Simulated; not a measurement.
# EuAsPt: Hubbard U from linear response

Aim: a Hubbard U for Eu in EuAsPt from linear response.

Main program and level: unnamed code; functionals named at each step; plane waves, collinear spin, no spin–orbit coupling.

## Step 1: The structure

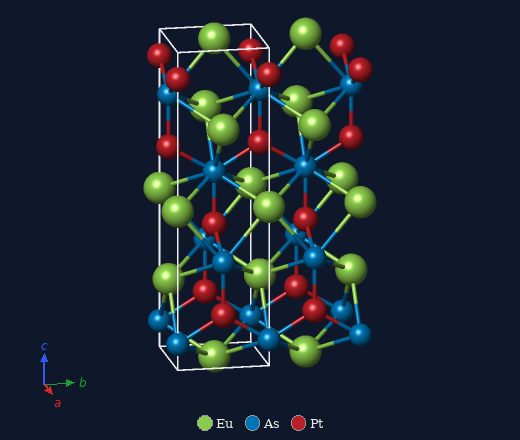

Start, viewed slightly off an axis; europium green, arsenic blue, platinum red. 1×2×1 cells are drawn. This picture shows the conventional cell, with its axes. Some periodic images of atoms are drawn too.

Coordinates:

```cif
data_structure
_symmetry_space_group_name_H-M 'I4_1md'
_symmetry_Int_Tables_number 109
_cell_length_a 4.2316
_cell_length_b 4.2316
_cell_length_c 14.9464
_cell_angle_alpha 90.000
_cell_angle_beta 90.000
_cell_angle_gamma 90.000
_cell_volume 267.64
loop_
_atom_site_label
_atom_site_type_symbol
_atom_site_symmetry_multiplicity
_atom_site_Wyckoff_symbol
_atom_site_fract_x
_atom_site_fract_y
_atom_site_fract_z
_atom_site_occupancy
Eu1 Eu 4 a 0.50000 0.50000 0.99954 1
As1 As 4 a 0.00000 0.00000 0.08151 1
Pt1 Pt 4 a 0.00000 0.50000 0.16603 1
```

The cell comes from a database of computed structures, and need not be the one that the compound takes in experiment.

## Step 2: Choosing the state

The response depends on the magnetic state, so a state is chosen first, with a typed U.

One start converged, under PBE with U = 6.12 eV on Eu f.

input.yaml

```yaml
crystal:
  lattice:
    - [-2.115813156, 2.115813156, 7.473205003]
    - [2.115813156, -2.115813156, 7.473205003]
    - [2.115813156, 2.115813156, -7.473205003]
  atoms:
    - { symbol: Eu, position: [0.74953758, 0.74953758, 0.0], spin: 7.0 }
    - { symbol: Eu, position: [0.49953758, 0.99953758, 0.5], spin: 7.0 }
    - { symbol: As, position: [0.33150603, 0.33150603, 0.0] }
    - { symbol: As, position: [0.08150603, 0.58150603, 0.5] }
    - { symbol: Pt, position: [0.91603045, 0.41603045, 0.5] }
    - { symbol: Pt, position: [0.16603045, 0.16603045, 0.0] }
magnetization:
  spin_polarized: true
kpoints:
  mp_grid: { grid: [13, 13, 13] }
hamiltonian:
  xc: pbe
  hubbard: { sites: [{ species: Eu, l: f, u_eff: 6.12 }] }
scf:
  occupations: { method: fermi_dirac, width: 0.1 }
output:
  eigenvalues: true
```

Run with:

```console
$ dft run input.yaml --threads 4 --pin off --max-ram 9216MiB --backend cpu --events-out ev --progress --plain --runs-dir out
```

Numbers of over 12 decimals in the logs are rounded to 6 here.

The log of the run:

```text
basis.fft_grid_basis auto: the FFT boxes are laid along the combinations [[1, 0, 1], [0, 1, 1], [0, 0, 1]] of the cell's own vectors, 4.232, 4.232 and 8.050 Å long. The dense box has 30×30×54 points. Along the cell's own vectors, as sized, it would have 54×54×54, 3.24 times as many. Of the 8 symmetry operations that the crystal satisfies within crystal.symmetry.tolerance (time reversal apart; of a slab, those that ke [...]
Eu: projections on atomic orbitals take those of the free atom [Kr 4d10] 4f7 5s2 5p6 5d0 6s2, of charge +0.00 (hamiltonian.pseudopotentials.projection_atoms); the dataset's partial waves leave at most 1.0e-3 of an orbital's norm unspanned inside its sphere
As: projections on atomic orbitals take those of the free atom [Ar] 3d10 4s2 4p3, of charge +0.00 (hamiltonian.pseudopotentials.projection_atoms); the dataset's partial waves leave at most 1.7e-6 of an orbital's norm unspanned inside its sphere
Pt: projections on atomic orbitals take those of the free atom [Kr 4d10 4f14] 5s2 5p6 5d9 6s1, of charge +0.00 (hamiltonian.pseudopotentials.projection_atoms); the dataset's partial waves leave at most 9.1e-5 of an orbital's norm unspanned inside its sphere
Engine: dft, aarch64-unknown-linux-gnu
Pseudopotentials: kind: paw
Pseudopotential: Eu, paw, valence charge 17, recommended cutoff 420 eV (normal), Eu.paw
Pseudopotential: As, paw, valence charge 15, recommended cutoff 420 eV (normal), As.paw
Pseudopotential: Pt, paw, valence charge 18, recommended cutoff 420 eV (normal), Pt.paw
Functional definition: PBE
  parameter kappa = 0.804
  parameter beta = 0.066725
[...]
Absolute magnetization: 14.2788 μB (∫|ρ↑−ρ↓|, with the PAW one-centre terms)
Spin contamination: 0.1445 ħ² per cell (⟨S²⟩ above its minimum at these occupations)
Per-site moments (μB) at R_I (Å): [(6.896221, 1.333740), (6.896221, 1.333740), (-0.028885, 1.016516), (-0.028885, 1.016516), (-0.035906, 1.016516), (-0.035906, 1.016516)]
Free energy (F): -52297.034068 eV
Harris-Foulkes:  -52297.034068 eV  (|F-HF|=1.64e-9)
Internal energy: -52296.952525 eV  (E = F + TS)
E sigma→0 (E₀):  -52296.993296 eV
Entropy (-TS):   -0.081543 eV (-13.590 meV/atom)
Fermi energy:    14.186339 eV
--- Per-component energies (eV) ---
  E_band       = -840.656184
  E_kinetic    = 2193.740420
  E_local      = -10986.644630  (includes V_loc(G=0)·N_el)
  E_nonlocal   = 17.163276
  E_hartree    = 4862.057677
  E_xc         = -1039.942023
  E_vxc        = -1174.749118  (∫ρ·V_xc dr)
  E_hubbard    = 0.365207  (on-site DFT+U / exact-exchange correction)
  E_vhub       = -41.919354  (the Hubbard potential's part of the band-sum identity)
  E_paw        = -35363.885072  (= ΣΔE_a)
  E_vpaw       = -572.366143  (= ΣTr[D̂ρ^β])
  E_aug_tail   = 0.000388  (compensation charges beyond the density's cutoff)
  E_ewald      = -11979.807767
  E_smearing   = -0.081543  (= −TS)
  E_closure    = 0.000000  (closes the sum)
  Σ components = -52297.034068   (vs F -52297.034068, Δ=0.00e0)
--- Band table (eV; the first three rows and the last of 392) ---
  k-point 0 ↑: bands = [... 46 lower, 12.5863, 12.5964, 12.6377, 12.6534, 12.7057, 12.7057, 12.7938, 13.6451, ... 15 higher]
  k-point 1 ↑: bands = [... 46 lower, 12.5827, 12.5923, 12.6261, 12.6511, 12.7003, 12.7112, 12.7795, 13.4411, ... 15 higher]
  k-point 2 ↑: bands = [... 46 lower, 12.5640, 12.5969, 12.6053, 12.6473, 12.6656, 12.7131, 12.7374, 13.1329, ... 15 higher]
  k-point 195 ↓: bands = [... 46 lower, 17.5662, 17.6876, 18.5610, 18.8233, 19.5030, 19.6973, 19.8761, 19.9466, ... 15 higher]
Occupation matrices written to <dir>
[key lines of the parts left out:]
SCF converged after 17 iterations (9 of them in the search for the orbital order of the open f shells)
Magnetization: 13.9799 μB (56.9899 up, 43.0101 down)
```

It took 4.1 min on 4 threads of Arm Neoverse V2, shared host; peak memory 3.4 GiB; 15 min of CPU time.

Spin moment in the sphere by atom:

| atom | spin moment in the sphere (μB) |
| --- | --- |
| Eu1 | 6.90 |
| Eu2 | 6.90 |
| As3 | -0.03 |
| As4 | -0.03 |
| Pt5 | -0.04 |
| Pt6 | -0.04 |

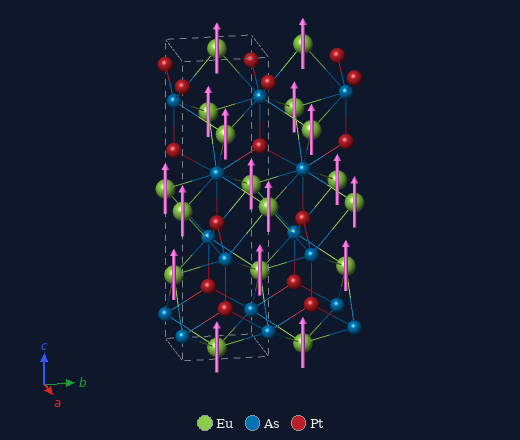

Spin moment in the sphere as arrows, the longest 6.90 μB. Up and down stand for the sign. Arrows give size and sign along the axis of quantisation, drawn up and down the page. 1×2×1 conventional cells are drawn. Some periodic images of atoms are drawn too.

## Step 3: PBE

A run without U, to see what the plain functional makes of this start.

input.yaml, as its differences from that of step 2:

```diff
@@ -6,4 +6,4 @@
   atoms:
-    - { symbol: Eu, position: [0.74953758, 0.74953758, 0.0], spin: 7.0 }
-    - { symbol: Eu, position: [0.49953758, 0.99953758, 0.5], spin: 7.0 }
+    - { symbol: Eu, position: [0.74953758, 0.74953758, 0.0], spin: 7.6 }
+    - { symbol: Eu, position: [0.49953758, 0.99953758, 0.5], spin: 7.6 }
     - { symbol: As, position: [0.33150603, 0.33150603, 0.0] }
@@ -15,6 +15,5 @@
 kpoints:
-  mp_grid: { grid: [13, 13, 13] }
+  mp_grid: { grid: [14, 14, 14] }
 hamiltonian:
   xc: pbe
-  hubbard: { sites: [{ species: Eu, l: f, u_eff: 6.12 }] }
 scf:
```

The log of the run:

```text
Warning: where an SCF of this run starts from atoms to list the orders of its open shells, Eu (sites 0, 1, from 0) starts with 6.32 μB on its 4f shell and 0.68 μB on its 5d shell, in the place of the 7.60 μB that the deck gives it: its open shells can hold no more by Hund's first rule. To start from spheres of the given moment, type scf.initial_density.shell_occupations: []
[...]
Crystal: 6 atoms, lattice volume = 133.820 Å³
Basis set: ecut = 420 eV, 2585 PW (Γ), FFT grids on a1+a3, a2+a3, a3
Bands: 70, of which v1, the nominal top of the filled ones, is band 50 counted from 1 (49 counted from 0)
Symmetry: 8 space group operations
[...]
k-points: 244 of 2744 (time reversal used)
[...]
Starting moments: Σ|m| = 15.2 μB on 2 of 6 sites
[...]
SCF iter   1: F=—  HF=-52297.631411 eV  |F-HF|=—  |Δ(HF+E_count)|=         —  Δρ=4.13e-2 (↑4.13e-2 ↓3.11e-2)  dr2=5.85e0  dr2_m=5.73e-1  M=13.382 μB ∫|m|=13.741 μB  β_m=0.30  ethr=3.10e-3  ⟨swp⟩=6.0  Hψ=115899  notcnv=0  defer=9
[...]
SCF iter  15: F=-52298.032551 eV  HF=-52298.032551 eV  |F-HF|=4.32e-8  |Δ(HF+E_count)|=   3.76e-9  Δρ=5.39e-6 (↑5.39e-6 ↓4.36e-7)  dr2=4.13e-8  dr2_m=8.85e-9  M=13.455 μB ∫|m|=13.806 μB  ethr=4.20e-12  ⟨swp⟩=9.0  Hψ=131105  notcnv=0
SCF 1 converged in 15 iterations: F = -52298.032551 eV  dr2 = 4.13e-8
[...]
SCF converged after 15 iterations
Magnetization: 13.4554 μB (56.7277 up, 43.2723 down)
Absolute magnetization: 13.8034 μB (∫|ρ↑−ρ↓|, with the PAW one-centre terms)
[...]
Per-site moments (μB) at R_I (Å): [(6.655160, 1.333740), (6.655160, 1.333740), (-0.032476, 1.016516), (-0.032476, 1.016516), (-0.040574, 1.016516), (-0.040574, 1.016516)]
Free energy (F): -52298.032551 eV
[...]
Internal energy: -52297.796142 eV  (E = F + TS)
E sigma→0 (E₀):  -52297.914346 eV
Entropy (-TS):   -0.236409 eV (-39.401 meV/atom)
Fermi energy:    14.468478 eV
[...]
--- Band table (eV; the first three rows and the last of 488) ---
  k-point 0 ↑: bands = [... 46 lower, 14.0288, 14.0288, 14.0801, 14.0804, 14.1151, 14.1151, 14.1281, 14.2799, ... 16 higher]
  k-point 1 ↑: bands = [... 46 lower, 14.0309, 14.0397, 14.0796, 14.0829, 14.1111, 14.1145, 14.1196, 14.2237, ... 16 higher]
  k-point 2 ↑: bands = [... 46 lower, 14.0219, 14.0481, 14.0795, 14.0808, 14.0839, 14.1123, 14.1144, 14.1598, ... 16 higher]
  k-point 243 ↓: bands = [... 46 lower, 17.4392, 17.4392, 18.1355, 18.1355, 18.5688, 18.5688, 18.5885, 18.5885, ... 16 higher]
```

The job ended after 3.2 min (4 threads; peak memory 2.8 GiB; 12 min of CPU time).

Read from the output:

```
magnetization  : 13.46 μB
final state    : ferromagnetic
largest moment : 6.655 μB
```

## Step 4: PBE, one cell

The cheapest recipe shifts the site in the one cell.

input.yaml, as its differences from that of step 3:

```diff
@@ -15,5 +15,6 @@
 kpoints:
-  mp_grid: { grid: [14, 14, 14] }
+  mp_grid: { grid: [9, 9, 9] }
 hamiltonian:
   xc: pbe
+  hubbard: { sites: [{ species: Eu, l: f, u_eff: linear-response }] }
 scf:
```

The log of the run:

```text
[...]
davidson cushion auto → off  (block headroom 12 ≥ Hubbard manifold empty extent 8; pin scf.eigensolver.cushion to override)
LR-U cycle 1: input U_eff = [0.000, 0.000] eV
Crystal: 6 atoms, lattice volume = 133.820 Å³
Basis set: ecut = 420 eV, 2585 PW (Γ), FFT grids on a1+a3, a2+a3, a3
Bands: 70, of which v1, the nominal top of the filled ones, is band 50 counted from 1 (49 counted from 0)
Symmetry: 8 space group operations
[...]
k-points: 75 of 729 (time reversal used)
[...]
Starting moments: Σ|m| = 15.2 μB on 2 of 6 sites
[...]
SCF iter  11: F=—  HF=-52298.010669 eV  |F-HF|=—  |Δ(HF+E_count)|=   2.14e-2  Δρ=3.18e-4 (↑2.60e-4 ↓3.18e-4)  dr2=5.70e-5  dr2_m=9.51e-5  M=13.443 μB ∫|m|=13.810 μB  β_m=0.30  ethr=3.76e-7  ⟨swp⟩=3.8  Hψ=21667  notcnv=0  defer=1
[...]
spin-set hold released at iteration 11 (site moments contracting): the magnetisation degrees of freedom join the quasi-Newton model from the next iteration; the mixer history was flushed
SCF iter  12: F=—  HF=-52298.021588 eV  |F-HF|=—  |Δ(HF+E_count)|=   1.09e-2  Δρ=3.14e-4 (↑2.29e-4 ↓3.14e-4)  dr2=5.69e-5  dr2_m=8.35e-5  M=13.443 μB ∫|m|=13.810 μB  β_m=0.65  ethr=5.70e-8  ⟨swp⟩=3.6  Hψ=23735  notcnv=0
[...]
SCF iter  23: F=-52298.032798 eV  HF=-52298.032798 eV  |F-HF|=0.00e0  |Δ(HF+E_count)|=  7.28e-12  Δρ=2.51e-8 (↑2.51e-8 ↓1.61e-8)  dr2=2.28e-12  dr2_m=1.01e-13  M=13.441 μB ∫|m|=13.808 μB  ethr=2.42e-12 (applied; sched 1.00e-12)  ⟨swp⟩=2.0  Hψ=18205  notcnv=0
SCF 1 converged in 23 iterations: F = -52298.032798 eV  dr2 = 2.28e-12
[...]
Symmetry: 4 space group operations
k-points: 125 of 729 (time reversal used)
[...]
Starting moments: Σ|m| = 15.2 μB on 2 of 6 sites; this step starts from the density that it was given
[...]
SCF 2 converged in 17 iterations: F = -52297.948751 eV  dr2 = 1.15e-13
LR-U cycle 1: largest |computed − input| of the U and V asked for = 6.2146 eV
LR-U result after 1 cycle(s), on one cell, whose images are shifted too, at d_alpha = 0.0125 eV:
  orbit [0, 1]: n₀ = 6.7247, χ₀ = -1.2373 eV⁻¹, χ = -0.1415 eV⁻¹, U = 6.215 eV (written back: yes)
Signs of the perturbation — each orbit's converged response is one sign's alone; on orbit [0, 1], the minus sign is not solved: the plus sign's trace and free energy read its response alike
[...]
spin-set hold released at iteration 10 (settled: charge residual and site-moment steps within their bounds): the magnetisation degrees of freedom join the quasi-Newton model from the next iteration; the mixer history was flushed
[...]
SCF 3 converged in 17 iterations: F = -52297.025909 eV  dr2 = 1.24e-8
[...]
SCF converged after 17 iterations
an eigenvalue changed by more than its tolerance at an iteration that met the thresholds in force, so the SCF went on 1 time: the last check found none over its tolerance
Magnetization: 13.9833 μB (56.9916 up, 43.0084 down)
Absolute magnetization: 14.2798 μB (∫|ρ↑−ρ↓|, with the PAW one-centre terms)
[...]
Per-site moments (μB) at R_I (Å): [(6.897419, 1.333740), (6.897419, 1.333740), (-0.028687, 1.016516), (-0.028687, 1.016516), (-0.035635, 1.016516), (-0.035635, 1.016516)]
Free energy (F): -52297.025909 eV
[...]
Internal energy: -52296.940854 eV  (E = F + TS)
E sigma→0 (E₀):  -52296.983381 eV
Entropy (-TS):   -0.085056 eV (-14.176 meV/atom)
Fermi energy:    14.186869 eV
[...]
--- Band table (eV; the first three rows and the last of 150) ---
  k-point 0 ↑: bands = [... 46 lower, 12.5483, 12.5596, 12.6015, 12.6154, 12.6695, 12.6695, 12.7601, 13.6378, ... 16 higher]
  k-point 1 ↑: bands = [... 46 lower, 12.5351, 12.5580, 12.5777, 12.6130, 12.6532, 12.6779, 12.7302, 13.2823, ... 16 higher]
  k-point 2 ↑: bands = [... 46 lower, 12.5212, 12.5444, 12.5685, 12.5826, 12.6017, 12.6417, 12.6607, 12.9289, ... 16 higher]
  k-point 74 ↓: bands = [... 46 lower, 17.5990, 17.8323, 18.3049, 18.7351, 19.3285, 19.7329, 19.9490, 20.0097, ... 16 higher]
Occupation matrices written to <dir>
```

Run time: 4.8 min. Hardware: 4 threads; peak memory 2.3 GiB; 19 min of CPU time.

Bare and screened response, and U:

| site | electrons | χ₀ (1/eV) | χ (1/eV) | U (eV) |
| --- | --- | --- | --- | --- |
| Eu1 and 1 alike | 6.725 | -1.237 | -0.1415 | 6.21 |

For Eu1 the on-site elements alone give 1/χ₀ − 1/χ = 6.26 eV, the inverses of the full matrices 6.06 eV, and the program reports 6.21 eV, after an interpolation towards a dense mesh that it makes on unshifted meshes and on single cells of several shells. The state, moments and gap printed next belong to the closing SCF at this U.

This step gave:

* magnetization: 13.98 μB
* final state: ferromagnetic
* largest moment: 6.897 μB

U on Eu is 6.21 eV. All images of the site are shifted together here, so the value is not converged.

(Part 1 of 2 ends here.)

[Logs and program files are shortened in this print: banners, set-up blocks, solver, clock and traceback lines can be left out without a mark of their own.]

[Logs are printed without paths, hosts, clocks, repeated set-up lines and the standing remarks that a program may print on its own settings, such as how far it seeks lower states.]

[Hosts, paths, dates, database ids (printed as entryN), source tags and the programs' standing remarks are cut or masked in the printed files.]

[Where a cell is said to come from a database of computed structures, the database is the Materials Project.]
